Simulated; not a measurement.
# TiCl (doublet): RPA-PBE over vertical spin and charge gaps, def2-SVP

How well do these functionals follow the top wave-function level for TiCl (doublet) over vertical spin and charge gaps?

Computed with an electronic-structure code, Gaussian basis. Level: def2-SVP, all electrons in the functionals, frozen cores in the correlation of double hybrids and RPA.

The runs, in order: RPA-PBE, at charge 0, doublet; charge 0, quartet; charge 1, singlet; charge 1, triplet.

25 further runs of the same task are left out: 10 for a known fault of the program, 6 that didn't finish, 9 set aside as unsound or not needed.

## 1. What is computed

The geometry is a PBE0/def2-TZVP stationary point (not a proven minimum).

2 atoms, charge 0, spin multiplicity 2.

Atoms are counted from 1 here; the program's logs count them from 0.

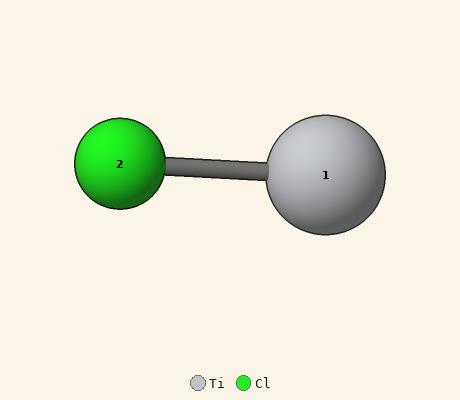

The structure; titanium light grey, chlorine green; atoms are numbered from 1 in the order of the file.

Coordinates:

```xyz
2
ClTi
Ti    0.0000    0.0000    0.0000
Cl    0.0000    0.0000    2.2084
```

No dispersion term is added.

The geometry shown and the zero of energy belong to the point charge 0, doublet. The yardstick, UCCSD(T), and other wave-function levels (R restricted, U unrestricted, valence and pair active spaces) come from earlier runs.

## 2. RPA-PBE, charge 0, doublet

Input file in.yaml:

```yaml
crystal:
  periodic: [false, false, false]
  atoms:
    - {symbol: Ti, position_ang: [0.000000, 0.000000, 0.000000]}
    - {symbol: Cl, position_ang: [0.000000, 0.000000, 2.208423]}
basis:
  gaussian: {orbitals: def2-SVP}
magnetization: {spin_polarized: true, initial_magnetization: 1}
hamiltonian: {xc: {name: PBE}}
correlation: {method: rpa, electrons: outside_noble_gas}
```

Started as:

```bash
> dft run in.yaml --threads 1 --pin off --events-out ev --progress --plain --max-ram 2393MiB
```

Log:

```text
Functional definition: PBE
  name "PBE"
  cite "Perdew, Burke & Ernzerhof, Phys. Rev. Lett. 77, 3865 (1996) doi:10.1103/PhysRevLett.77.3865"
  parent pbe
  parameter kappa = 0.804
  parameter beta = 0.06672455060314922
  exchange = pbe_x(kappa = kappa, mu = beta*pi^2/3)
  correlation = pbe_c(beta = beta)
508 factors; integrals over basis functions are off by at most 1.2e-3 eV
mean field evaluation 1: about -35608.3109 eV, gradient 3.3e1 eV
mean field evaluation 2: about -35608.3063 eV, gradient 3.3e1 eV
mean field evaluation 4: about -35616.2952 eV, gradient 1.6e1 eV
mean field evaluation 8: about -35618.4388 eV, gradient 8.5e-1 eV
mean field evaluation 16: about -35618.4649 eV, gradient 1.2e-1 eV
mean field evaluation 32: about -35618.5698 eV, gradient 2.8e-2 eV
mean field evaluation 64: about -35618.5612 eV, gradient 4.4e-2 eV
mean field evaluation 96: about -35618.2881 eV, gradient 9.6e-1 eV
mean field evaluation 128: about -35618.5613 eV, gradient 7.0e-4 eV
mean field evaluation 160: about -35618.5058 eV, gradient 8.9e-1 eV
mean field evaluation 192: about -35618.5688 eV, gradient 2.4e-1 eV
mean field evaluation 224: about -35618.5110 eV, gradient 5.1e-3 eV
mean field -35618.56984647 eV, -1308.9582987239 hartree, gradient 6.1e-6 eV, S^2 1.386706; 11 other end points of the search recorded, 0 dependent functions left out
14 core orbitals not correlated: weight in the atoms' cores, before any rotation towards them, 0.999 or more for the frozen orbitals, at most 0.001 for the correlated occupied ones
reference -35582.64318578 eV, -1307.6380182956 hartree; 6, 5 occupied and 29, 30 virtual orbitals, 508 factors
Total energy: -35592.43386063 eV, -1307.9978189601 hartree
```

It took 27 s on 1 thread of Arm Neoverse V2, shared host.

From the report: ⟨S²⟩ of the determinant 1.387 (pure doublet: 0.75). The determinant is far from a pure spin state, so its energy mixes those of several spin states (harmless only where they are near-degenerate, as at dissociation).

## 3. RPA-PBE, charge 0, quartet

in.yaml: that of step 2 with these lines changed.

```diff
@@ -7,3 +7,3 @@
   gaussian: {orbitals: def2-SVP}
-magnetization: {spin_polarized: true, initial_magnetization: 1}
+magnetization: {spin_polarized: true, initial_magnetization: 3}
 hamiltonian: {xc: {name: PBE}}
```

Same command.

Log, cut to the lines that bear on the results:

```text
Functional definition: PBE
  name "PBE"
  cite "Perdew, Burke & Ernzerhof, Phys. Rev. Lett. 77, 3865 (1996) doi:10.1103/PhysRevLett.77.3865"
  parent pbe
[...]
508 factors; integrals over basis functions are off by at most 1.2e-3 eV
[...]
mean field -35618.92437577 eV, -1308.9713274353 hartree, gradient 1.6e-6 eV, S^2 3.756663; 8 other end points of the search recorded, 0 dependent functions left out
14 core orbitals not correlated: weight in the atoms' cores, before any rotation towards them, 0.998 or more for the frozen orbitals, at most 0.001 for the correlated occupied ones
reference -35584.02288142 eV, -1307.6887211751 hartree; 7, 4 occupied and 28, 31 virtual orbitals, 508 factors
Total energy: -35592.72565666 eV, -1308.0085422662 hartree
```

It took 19 s on 1 thread of Arm Neoverse V2, shared host.

From the report: ⟨S²⟩ of the determinant 3.757 (pure quartet: 3.75).

From charge 0, doublet: -28.2 kJ/mol.

## 4. RPA-PBE, charge 1, singlet

in.yaml: that of step 3 with these lines changed.

```diff
@@ -7,3 +7,4 @@
   gaussian: {orbitals: def2-SVP}
-magnetization: {spin_polarized: true, initial_magnetization: 3}
+total_charge: 1
+magnetization: {spin_polarized: true, initial_magnetization: 0}
 hamiltonian: {xc: {name: PBE}}
```

Launched as before.

Log, cut to the lines that bear on the results:

```text
Functional definition: PBE
  name "PBE"
  cite "Perdew, Burke & Ernzerhof, Phys. Rev. Lett. 77, 3865 (1996) doi:10.1103/PhysRevLett.77.3865"
  parent pbe
[...]
508 factors; integrals over basis functions are off by at most 1.2e-3 eV
[...]
mean field -35611.71830281 eV, -1308.7065091385 hartree, gradient 1.2e-8 eV, S^2 0.986024; 20 other end points of the search recorded, 0 dependent functions left out
14 core orbitals not correlated: weight in the atoms' cores, before any rotation towards them, 0.999 or more for the frozen orbitals, at most 0.001 for the correlated occupied ones
reference -35576.40144299 eV, -1307.4086384788 hartree; 5, 5 occupied and 30, 30 virtual orbitals, 508 factors
Total energy: -35585.64626468 eV, -1307.7483794097 hartree
```

It took 43 s on 1 thread of Arm Neoverse V2, shared host.

From the report: ⟨S²⟩ of the determinant 0.986 (pure singlet: 0.00). The determinant is far from a pure spin state, so its energy mixes those of several spin states (harmless only where they are near-degenerate, as at dissociation).

From charge 0, doublet: +654.9 kJ/mol.

## 5. RPA-PBE, charge 1, triplet

in.yaml: that of step 4 with these lines changed.

```diff
@@ -8,3 +8,3 @@
 total_charge: 1
-magnetization: {spin_polarized: true, initial_magnetization: 0}
+magnetization: {spin_polarized: true, initial_magnetization: 2}
 hamiltonian: {xc: {name: PBE}}
```

Launched as before.

Log, cut to the lines that bear on the results:

```text
Functional definition: PBE
  name "PBE"
  cite "Perdew, Burke & Ernzerhof, Phys. Rev. Lett. 77, 3865 (1996) doi:10.1103/PhysRevLett.77.3865"
  parent pbe
[...]
508 factors; integrals over basis functions are off by at most 1.2e-3 eV
[...]
mean field -35612.10067223 eV, -1308.7205609555 hartree, gradient 1.3e-7 eV, S^2 2.018133; 9 other end points of the search recorded, 0 dependent functions left out
14 core orbitals not correlated: weight in the atoms' cores, before any rotation towards them, 0.999 or more for the frozen orbitals, at most 0.001 for the correlated occupied ones
reference -35577.11279451 eV, -1307.4347801652 hartree; 6, 4 occupied and 29, 31 virtual orbitals, 508 factors
Total energy: -35586.14583939 eV, -1307.7667384415 hartree
```

It took 34 s on 1 thread of Arm Neoverse V2, shared host.

From the report: ⟨S²⟩ of the determinant 2.018 (pure triplet: 2.00).

From charge 0, doublet: +606.7 kJ/mol.

## 6. The comparison

No level is safe as a reference over these points; UCCSD(T) serves as a yardstick only. It comes from earlier runs at the same points. Energies in kJ/mol, counted from charge 0, doublet; blanks weren't run or aren't comparable.

```csv
level,doublet to quartet,ionisation to the singlet cation,ionisation to the triplet cation
UCCSD(T),-18.6,618.2,601.7
RPA-PBE,-28.2,654.9,606.7
```

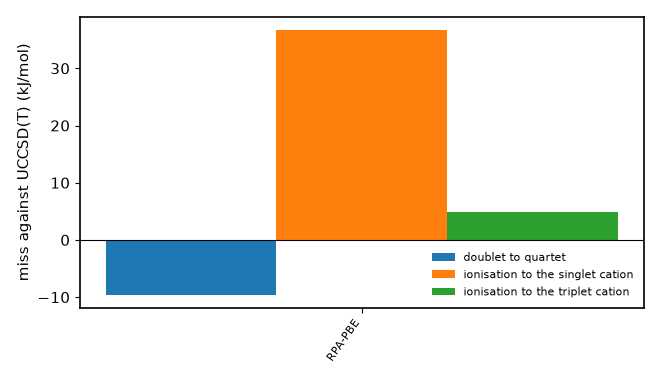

Misses of the gaps against UCCSD(T).

Largest miss and mean time a point (UCCSD(T) took 41 s a point; shared hosts):

| level | largest miss (kJ/mol) | where | time a point |
| --- | --- | --- | --- |
| RPA-PBE | +36.7 | ionisation to the singlet cation | 31 s |

## 7. Summary of results

```
                                  quantity                                            value
              doublet to quartet, UCCSD(T)                                     -18.6 kJ/mol
ionisation to the singlet cation, UCCSD(T)                                     618.2 kJ/mol
ionisation to the triplet cation, UCCSD(T)                                     601.7 kJ/mol
                     largest miss, RPA-PBE  +36.7 kJ/mol (ionisation to the singlet cation)
```

RPA-PBE strays by up to 36.7 kJ/mol, at ionisation to the singlet cation. RPA-PBE clearly breaks the spin symmetry at some points (⟨S²⟩ up to 0.99 above the pure value), so energy there is bought with a mixed spin. Functionals and the yardstick converge differently with the basis, so part of each miss in def2-SVP is the basis. The yardstick itself may be off where one determinant is a poor start.
